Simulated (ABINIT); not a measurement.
# Excitons of PbO (P4/nmm): kernels and approximations, part 2 of 3

Aim: follow the lowest exciton of PbO (P4/nmm) as the mesh is refined.

ABINIT 10.8.3; PBE and many-body steps on it, plane waves. Known limits of the many-body steps: not at the basis limit; no spin-orbit coupling; coarse k mesh; bindings not settled in the k mesh.

So far. Step 5 (Excitons): The lowest state lies at 1.715 eV, 0.403 eV under the direct gap. Step 6 (Triplet (no exchange term)): The lowest triplet lies at 1.711 eV; without spin-orbit coupling triplets are dark, so no spectrum is read.

The database entry behind the starting cell differs from later determinations by our own check (c about 1 % long), so it need not match the best structure at ambient conditions.

### 7. Beyond Tamm-Dancoff

Level of this step: Bethe-Salpeter equation on PBE with a scissors shift, plane waves, norm-conserving pseudopotentials (ABINIT).

The input, run.abi:

```
acell 3*1.0 Angstrom
rprim 
  3.960000000000 0.000000000000 0.000000000000
  0.000000000000 3.960000000000 0.000000000000
  0.000000000000 0.000000000000 5.070000000000
ntypat 2
znucl 82 8
natom 4
typat 1 1 2 2
xred 
  0.000000000000 0.500000000000 0.238990104021
  0.500000000000 0.000000000000 0.761009895979
  0.000000000000 0.000000000000 0.000000000000
  0.500000000000 0.500000000000 0.000000000000
pp_dirpath "pseudos"
pseudos "Pb.upf, O.upf"
ecut 42
ngkpt 4 4 2
nshiftk 1
shiftk 0 0 0
kptopt 1
chksymbreak 0
istwfk *1
occopt 1
irdwfk 1
optdriver 99
bs_calctype 1
mbpt_sciss 0.004 eV
bs_loband 24
nband 31
bs_exchange_term 1
bs_coulomb_term 11
bs_coupling 1
bs_algorithm 1
bs_freq_mesh 0 6 0.05 eV
zcut 0.15 eV
ecuteps 3.6
ecutwfn 21
inclvkb 2
irdscr 1
indata_prefix "in"
outdata_prefix "out"
tmpdata_prefix "tmp"
```

Launch:

```
> OMP_NUM_THREADS=1 mpirun -n 4 abinit run.abi > log
```

Numbers of over 12 decimals in the logs are rounded to 6 here.

Log:

```text
.Version 10.8.3 of ABINIT. v10.8.2 released Aug 2026.

 Symmetries : space group P4/n m m (#129); Bravais tP (primitive tetrag.)
[... echo of the input left out ...]
== DATASET  1 ==================================================================
-   mpi_nproc: 4, omp_nthreads: 1 (-1 if OMP is not activated)

--- !DatasetInfo
iteration_state: {dtset: 1, }
dimensions: {natom: 4, nkpt: 12, mband: 31, nsppol: 1, nspinor: 1, nspden: 1, mpw: 2483, }
cutoff_energies: {ecut:  21.0, pawecutdg:  -1.0, }
electrons: {nelect:   5.60000000E+01, charge:   0.00000000E+00, occopt:   1.00000000E+00, tsmear:   1.00000000E-02, }

 Exciton: Calculation of dielectric properties by solving the Bethe-Salpeter equation
 in frequency domain and reciprocal space on a transitions basis set.
 Based on a program developed by L. Reining, V. Olevano, F. Sottile,
 S. Albrecht, and G. Onida. Incorporated in ABINIT by M. Giantomassi.

.Using double precision arithmetic ; gwpc =  8

[... cell and pseudopotentials left out ...]
--------------------------------------------------------------------------------

 ==== K-mesh for the wavefunctions ====
 Number of points in the irreducible wedge :    12
[... list of points left out ...]
 Together with 16 symmetry operations and time-reversal symmetry
 yields    32 points in the full Brillouin Zone.

 ==== Q-mesh for the screening function ====
 Number of points in the irreducible wedge :    12
[... list of points left out ...]
 Together with 16 symmetry operations and time-reversal symmetry
 yields    32 points in the full Brillouin Zone.

 vcoul_init : cutoff-mode = AUXILIARY_FUNCTION
 q-points for optical limit:   1
     1)      0.000010    0.000020    0.000030
 setmesh: FFT mesh size selected  =    24x   24x   27
[...]
q = (  0.000000  1.191007  0.000000) [r.l.u.]
 q = (  0.000000  0.000000  1.524849) [r.l.u.]
 q = (  1.191007  0.000000  0.000000) [r.l.u.]
 q = (  0.000000  1.191007  0.000000) [r.l.u.]
 q = (  0.000000  0.000000  1.524849) [r.l.u.]
 Number of electrons calculated from density =   55.9755; Expected =   56.0000
 average of density, n =  0.104329
 r_s =    1.3178
 omega_plasma =   31.1571 [eV]

. Writing resonant excitonic Hamiltonian on file out_BSR; file size=   0.00 [Gb].
. Writing coupling excitonic Hamiltonian on file out_BSC; file size=   0.00 [Gb].
. Direct diagonalization of the full excitonic Hamiltonian, Matrix size= 960
. Using LAPACK sequential version to solve FHv = ev with H positive definite.
 First excitonic eigenvalue:    1.72 [eV].
 Last  excitonic eigenvalue:    9.57 [eV].

 GW  direct gap       2.12  0.00 [eV]
 EXC direct gap       1.72  0.00 [eV]
 EXC binding energy   0.40  0.00 [eV]

 Excitonic eigenvalues up to the GW energy gap [eV]
481 (  1.72  0.00)
482 (  1.72  0.00)
483 (  1.73  0.00)
484 (  1.73  0.00)
485 (  2.03  0.00)

 Macroscopic dielectric function:
 omega [eV] <KS_RPA_nlf>  <GW_RPA_nlf>  <BSE>
   0.0000   5.7562   0.0000   5.7513   0.0000   6.5572   0.0000
   0.0500   5.7571   0.0053   5.7522   0.0053   6.5587   0.0092
   0.1000   5.7597   0.0106   5.7548   0.0106   6.5632   0.0184
[...]
0.4000   5.8130   0.0438   5.8079   0.0436   6.6563   0.0777
   0.4500   5.8284   0.0497   5.8232   0.0496   6.6835   0.0888

 Writing KS-RPA macroscopic dielectric function without local fields to file: out_RPA_NLF_MDF
 Writing GW-RPA macroscopic dielectric function without local fields to file: out_GW_NLF_MDF
 Writing EXC Macroscopic dielectric function to file: out_EXC_MDF

== END DATASET(S) ==============================================================
================================================================================

 -outvars: echo values of variables after computation  --------
           etotal      0.0000000000E+00
            nband          31
             nkpt          12
          spgroup         129
 [... the other variables as echoed above ...]

 Calculation completed.
```

Elapsed: 20 s, on 4 MPI ranks of AMD EPYC 7R43, shared host; peak memory 0.57 GiB; 80 s of CPU time.

This step gave:

* direct gap of the transition levels: 2.119 eV
* transitions in the window: 480
* lowest state: 1.72 eV
* binding of the lowest state below the direct gap: 0.3986 eV
* Coulomb term of one mesh cell: 0.4623 eV

The binding is 0.86 times the screened Coulomb term of one mesh cell (0.46 eV), so it is not shown settled.

The lowest state lies at 1.720 eV, 0.399 eV under the direct gap.

### 8. Model screening

run.abi, as its differences from that of step 7:

```diff
@@ -28,9 +28,9 @@
 mbpt_sciss 0.004 eV
-bs_loband 24
-nband 31
+bs_loband 22
+nband 34
 bs_exchange_term 1
-bs_coulomb_term 11
-bs_coupling 1
-bs_algorithm 1
-bs_freq_mesh 0 6 0.05 eV
+bs_coulomb_term 21
+bs_coupling 0
+bs_algorithm 2
+bs_freq_mesh 0 8 0.05 eV
 zcut 0.15 eV
@@ -39,3 +39,6 @@
 inclvkb 2
-irdscr 1
+mdf_epsinf 6.48
+irdden 1
+bs_haydock_niter 300
+bs_haydock_tol -0.02 0
 indata_prefix "in"
```

Log:

```text
.Version 10.8.3 of ABINIT. v10.8.2 released Aug 2026.

 Symmetries : space group P4/n m m (#129); Bravais tP (primitive tetrag.)
[... echo of the input left out ...]
== DATASET  1 ==================================================================
-   mpi_nproc: 4, omp_nthreads: 1 (-1 if OMP is not activated)

--- !DatasetInfo
iteration_state: {dtset: 1, }
dimensions: {natom: 4, nkpt: 12, mband: 34, nsppol: 1, nspinor: 1, nspden: 1, mpw: 2483, }
cutoff_energies: {ecut:  21.0, pawecutdg:  -1.0, }
[...]
0.0500   6.7373   0.0056   6.7319   0.0056   7.8691   0.0102
   0.1000   6.7401   0.0112   6.7346   0.0111   7.8742   0.0204
[...]
0.4000   6.7962   0.0461   6.7906   0.0459   7.9773   0.0860
   0.4500   6.8125   0.0524   6.8068   0.0522   8.0074   0.0982

== END DATASET(S) ==============================================================
================================================================================

 -outvars: echo values of variables after computation  --------
           etotal      0.0000000000E+00
            nband          34
             nkpt          12
          spgroup         129
 [... the other variables as echoed above ...]

 Calculation completed.
```

Elapsed: 49 s, on 4 MPI ranks; peak memory 0.57 GiB; 3.2 min of CPU time.

This step gave:

- direct gap of the transition levels: 2.119 eV
- transitions in the window: 1344
- Coulomb term of one mesh cell: 0.4623 eV

### 9. Empty states on the mesh, 4×4×4 mesh, 44 bands

This step: DFT, PBE, plane waves, norm-conserving pseudopotentials.

The input, run.abi:

```
acell 3*1.0 Angstrom
rprim 
  3.960000000000 0.000000000000 0.000000000000
  0.000000000000 3.960000000000 0.000000000000
  0.000000000000 0.000000000000 5.070000000000
ntypat 2
znucl 82 8
natom 4
typat 1 1 2 2
xred 
  0.000000000000 0.500000000000 0.238990104021
  0.500000000000 0.000000000000 0.761009895979
  0.000000000000 0.000000000000 0.000000000000
  0.500000000000 0.500000000000 0.000000000000
pp_dirpath "pseudos"
pseudos "Pb.upf, O.upf"
ecut 42
ngkpt 4 4 4
nshiftk 1
shiftk 0.11 0.21 0.31
kptopt 3
chksymbreak 0
iscf -2
irdden 1
istwfk *1
nband 44
nbdbuf 4
tolwfr 1e-09
nstep 60
prtvol 0
indata_prefix "in"
outdata_prefix "out"
tmpdata_prefix "tmp"
```

Log:

```text
.Version 10.8.3 of ABINIT. v10.8.2 released Aug 2026.

 Symmetries : space group P4/n m m (#129); Bravais tP (primitive tetrag.)
[... echo of the input left out ...]
== DATASET  1 ==================================================================
-   mpi_nproc: 4, omp_nthreads: 1 (-1 if OMP is not activated)

--- !DatasetInfo
iteration_state: {dtset: 1, }
dimensions: {natom: 4, nkpt: 64, mband: 44, nsppol: 1, nspinor: 1, nspden: 1, mpw: 7014, }
cutoff_energies: {ecut:  42.0, pawecutdg:  -1.0, }
[...]
0.19465    0.19950    0.20382    0.25966    0.35178    0.44556    0.45489    0.47189
   0.50510    0.51027    0.53662    0.56595    0.65257    0.76795    0.79870    0.81239
   0.83902    0.84524    0.85092    0.86362
 prteigrs : prtvol=0 or 1, do not print more k-points.

== END DATASET(S) ==============================================================
================================================================================

 -outvars: echo values of variables after computation  --------
            nband          44
             nkpt          64
          spgroup         129
 [... the other variables as echoed above ...]

 Calculation completed.
```

Wall time 77 s (4 MPI ranks); peak memory 0.63 GiB.

Numbers from this step:

* gap: 1.343 eV
* k of the valence top: 0.0275, 0.0525, 0.0775
* k of the conduction bottom: -0.4725, -0.4475, 0.0775
* least direct gap: 2.312 eV
* k points computed: 64
* lowest point of the top converged band, above the valence top: 13.22 eV

On this mesh the gap is 1.343 eV.

### 10. Denser, shifted k mesh (4×4×4)

This step: Bethe-Salpeter equation on PBE with a scissors shift, plane waves, norm-conserving pseudopotentials.

run.abi, as its differences from that of step 9:

```diff
@@ -22,10 +22,23 @@
 chksymbreak 0
-iscf -2
+istwfk *1
+occopt 1
+irdwfk 1
+optdriver 99
+bs_calctype 1
+mbpt_sciss 0.004 eV
+bs_loband 22
+nband 34
+bs_exchange_term 1
+bs_coulomb_term 21
+bs_coupling 0
+bs_algorithm 2
+bs_freq_mesh 0 8 0.05 eV
+zcut 0.15 eV
+ecuteps 3
+ecutwfn 21
+inclvkb 2
+mdf_epsinf 6.48
 irdden 1
-istwfk *1
-nband 44
-nbdbuf 4
-tolwfr 1e-09
-nstep 60
-prtvol 0
+bs_haydock_niter 300
+bs_haydock_tol -0.02 0
 indata_prefix "in"
```

Log:

```text
.Version 10.8.3 of ABINIT. v10.8.2 released Aug 2026.

 Symmetries : space group P4/n m m (#129); Bravais tP (primitive tetrag.)
[... echo of the input left out ...]
== DATASET  1 ==================================================================
-   mpi_nproc: 4, omp_nthreads: 1 (-1 if OMP is not activated)

--- !DatasetInfo
iteration_state: {dtset: 1, }
dimensions: {natom: 4, nkpt: 64, mband: 34, nsppol: 1, nspinor: 1, nspden: 1, mpw: 2480, }
cutoff_energies: {ecut:  21.0, pawecutdg:  -1.0, }
[...]
0.0500   6.4007   0.0044   6.3959   0.0044   7.6671   0.0086
   0.1000   6.4029   0.0088   6.3981   0.0088   7.6713   0.0172
[...]
0.4000   6.4473   0.0362   6.4424   0.0361   7.7581   0.0715
   0.4500   6.4601   0.0410   6.4551   0.0409   7.7832   0.0812

== END DATASET(S) ==============================================================
================================================================================

 -outvars: echo values of variables after computation  --------
           etotal      0.0000000000E+00
            nband          34
             nkpt          64
          spgroup         129
 [... the other variables as echoed above ...]

 Calculation completed.
```

The job ended after 3.1 min (4 MPI ranks; peak memory 1.7 GiB).

Numbers from this step:

```yaml
direct_gap_of_the_transition_levels: 2.315 eV
transitions_in_the_window: 2688
coulomb_term_of_one_mesh_cell: 0.3669 eV
```

### 11. Empty states on the mesh, 6×6×4 mesh, 44 bands

This step: DFT, PBE, plane waves, norm-conserving pseudopotentials.

run.abi, as its differences from that of step 10:

```diff
@@ -17,3 +17,3 @@
 ecut 42
-ngkpt 4 4 4
+ngkpt 6 6 4
 nshiftk 1
@@ -22,23 +22,10 @@
 chksymbreak 0
+iscf -2
+irdden 1
 istwfk *1
-occopt 1
-irdwfk 1
-optdriver 99
-bs_calctype 1
-mbpt_sciss 0.004 eV
-bs_loband 22
-nband 34
-bs_exchange_term 1
-bs_coulomb_term 21
-bs_coupling 0
-bs_algorithm 2
-bs_freq_mesh 0 8 0.05 eV
-zcut 0.15 eV
-ecuteps 3
-ecutwfn 21
-inclvkb 2
-mdf_epsinf 6.48
-irdden 1
-bs_haydock_niter 300
-bs_haydock_tol -0.02 0
+nband 44
+nbdbuf 4
+tolwfr 1e-09
+nstep 60
+prtvol 0
 indata_prefix "in"
```

Log:

```text
.Version 10.8.3 of ABINIT. v10.8.2 released Aug 2026.

 Symmetries : space group P4/n m m (#129); Bravais tP (primitive tetrag.)
[... echo of the input left out ...]
== DATASET  1 ==================================================================
-   mpi_nproc: 4, omp_nthreads: 1 (-1 if OMP is not activated)

--- !DatasetInfo
iteration_state: {dtset: 1, }
dimensions: {natom: 4, nkpt: 144, mband: 44, nsppol: 1, nspinor: 1, nspden: 1, mpw: 7021, }
cutoff_energies: {ecut:  42.0, pawecutdg:  -1.0, }
[...]
0.19615    0.20109    0.20320    0.25962    0.34966    0.45070    0.45631    0.46877
   0.50801    0.51040    0.53392    0.56133    0.64859    0.77359    0.80471    0.81287
   0.83847    0.84860    0.85171    0.86165
 prteigrs : prtvol=0 or 1, do not print more k-points.

== END DATASET(S) ==============================================================
================================================================================

 -outvars: echo values of variables after computation  --------
            nband          44
             nkpt         144
          spgroup         129
 [... the other variables as echoed above ...]

 Calculation completed.
```

Wall time 3.1 min (4 MPI ranks); peak memory 0.99 GiB.

This step gave:

| Property | Result |
| --- | --- |
| gap | 1.293 eV |
| k of the valence top | 0.0183, 0.035, 0.0775 |
| k of the conduction bottom | -0.4817, -0.465, 0.0775 |
| least direct gap | 2.251 eV |
| k points computed | 144 |
| lowest point of the top converged band, above the valence top | 13.06 eV |

On this mesh the gap is 1.293 eV.

### 12. Denser, shifted k mesh (6×6×4)

This step: Bethe-Salpeter equation on PBE with a scissors shift, plane waves, norm-conserving pseudopotentials.

run.abi, as its differences from that of step 11:

```diff
@@ -22,10 +22,23 @@
 chksymbreak 0
-iscf -2
+istwfk *1
+occopt 1
+irdwfk 1
+optdriver 99
+bs_calctype 1
+mbpt_sciss 0.004 eV
+bs_loband 22
+nband 34
+bs_exchange_term 1
+bs_coulomb_term 21
+bs_coupling 0
+bs_algorithm 2
+bs_freq_mesh 0 8 0.05 eV
+zcut 0.15 eV
+ecuteps 3
+ecutwfn 21
+inclvkb 2
+mdf_epsinf 6.48
 irdden 1
-istwfk *1
-nband 44
-nbdbuf 4
-tolwfr 1e-09
-nstep 60
-prtvol 0
+bs_haydock_niter 300
+bs_haydock_tol -0.02 0
 indata_prefix "in"
```

Log:

```text
.Version 10.8.3 of ABINIT. v10.8.2 released Aug 2026.

 Symmetries : space group P4/n m m (#129); Bravais tP (primitive tetrag.)
[... echo of the input left out ...]
== DATASET  1 ==================================================================
-   mpi_nproc: 4, omp_nthreads: 1 (-1 if OMP is not activated)

--- !DatasetInfo
iteration_state: {dtset: 1, }
dimensions: {natom: 4, nkpt: 144, mband: 34, nsppol: 1, nspinor: 1, nspden: 1, mpw: 2479, }
cutoff_energies: {ecut:  21.0, pawecutdg:  -1.0, }
[...]
0.0500   6.3213   0.0042   6.3166   0.0042   7.5562   0.0081
   0.1000   6.3234   0.0084   6.3187   0.0084   7.5602   0.0162
[...]
0.4000   6.3657   0.0345   6.3609   0.0344   7.6419   0.0671
   0.4500   6.3779   0.0390   6.3731   0.0389   7.6655   0.0762

== END DATASET(S) ==============================================================
================================================================================

 -outvars: echo values of variables after computation  --------
           etotal      0.0000000000E+00
            nband          34
             nkpt         144
          spgroup         129
 [... the other variables as echoed above ...]

 Calculation completed.
```

Elapsed: 17 min, on 4 MPI ranks; peak memory 3.5 GiB; 67 min of CPU time.

This step gave:

```yaml
direct_gap_of_the_transition_levels: 2.255 eV
transitions_in_the_window: 6048
coulomb_term_of_one_mesh_cell: 0.2800 eV
```

The ε₂ has structure finer than the step of the table below, so its rows give means over 1 eV, whole bins alone (the curve runs from 0 to 7.95 eV). Peaks (eV: height): BSE 3.0: 15.9; no electron-hole interaction 4.2: 11.4; Kohn-Sham, no shift 4.2: 11.4.

Mean over the three Cartesian directions of q; broadening 0.15 eV; transition window only. Limits: finite bands, cutoff and mesh; no spin-orbit coupling; exciton not shown settled in the k mesh. The ε₂ by photon energy; means over each step:

```
photon energy (eV)    BSE  no electron-hole interaction  Kohn-Sham, no shift
                 1  0.228                         0.103                0.104
                 2   1.89                         0.591                0.595
                 3   12.2                          3.74                 3.77
                 4   9.43                          10.7                 10.7
                 5   4.90                          7.64                 7.62
                 6   4.20                          5.42                 5.41
                 7   2.66                          4.84                 4.83
```

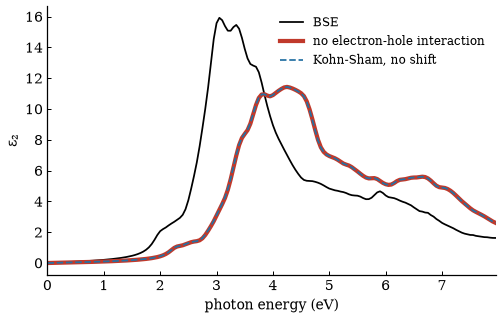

ε₂ against photon energy.

[end of part 2 of 3]

[Paths, hosts, dates, memory and timing lines, banners, echoed tables and standing remarks are left out of the program output.]

[Logs are printed without paths, hosts, clocks, repeated set-up lines and the standing remarks that a program may print on its own settings, such as how far it seeks lower states.]

[Runs of the session that timed out or met a known fault of the program may be left out.]

[Hosts, paths, dates, database ids (printed as entryN), source tags and the programs' standing remarks are cut or masked in the printed files.]

[G0W0 gaps are taken among the corrected bands and points alone; a level outside them can change the order at an edge.]

[Where the unnamed code stands beside ABINIT at settings called matched, ABINIT's density can come from a denser mesh and the files from another edition; pairs whose starting gaps differed by over 0.03 eV were left out, so agreement reads better than it is.]
